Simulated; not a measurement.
# NaCl: phonon dispersion

NaCl in the cubic space group Fm3̄m, with a = 5.602 Å. Frequencies computed with PBEsol from force constants that density-functional perturbation theory gave on 4 × 4 × 4 wavevectors (a plane-wave cutoff of 420 eV and 8 × 8 × 8 k-points), at the computed lattice constants. The density of states is smoothed a little.

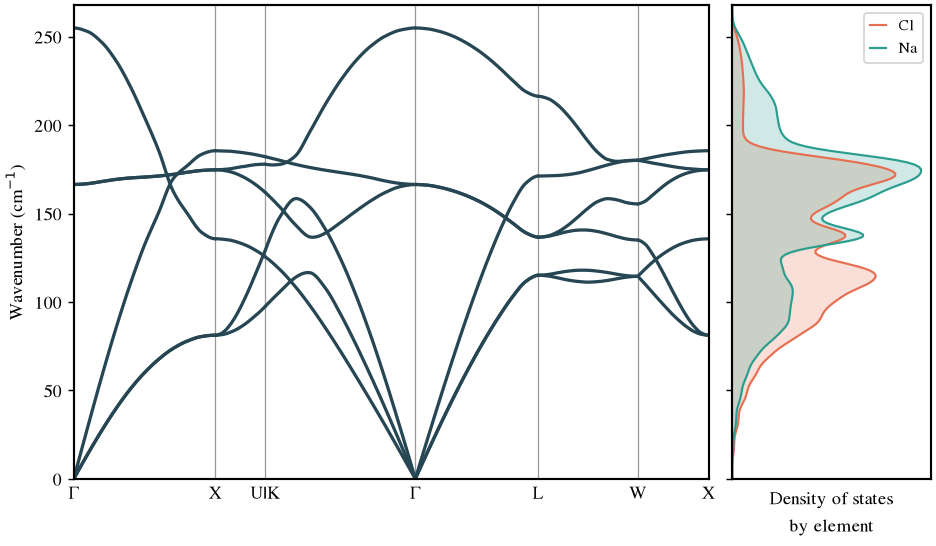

## Exercises

1. How many atoms does the primitive cell hold, judging by the number of branches?
2. What is the highest frequency on the path, in cm⁻¹ and in THz?
3. What do the slopes of the acoustic branches at Γ tell?
4. Which of the acoustic branches coincide along a line from Γ?

## Answers

1. Two: there are 6 branches, three for each atom.
2. 255 cm⁻¹, which is 7.64 THz.
3. The slopes of the acoustic branches next to Γ give speeds of sound towards X of 2.4 km/s for the two transverse waves and 5.0 km/s for the longitudinal one.
4. Along Γ–X, for example, the two lowest branches coincide: they are the transverse acoustic pair, which reaches 81.2 cm⁻¹ at X.

Close to Γ the long-range electric field of the longitudinal optical vibrations matters: towards X the highest mode starts at 255 cm⁻¹, while without that field no zone-centre mode would lie above 166 cm⁻¹.

Measured cost: 2.9 min on 4 threads of Arm Neoverse V2, shared host (DFPT phonons and Raman tensors, PBEsol, NaCl, 2 atoms, k-mesh 8×8×8, cutoff 420 eV, q-mesh 4×4×4).
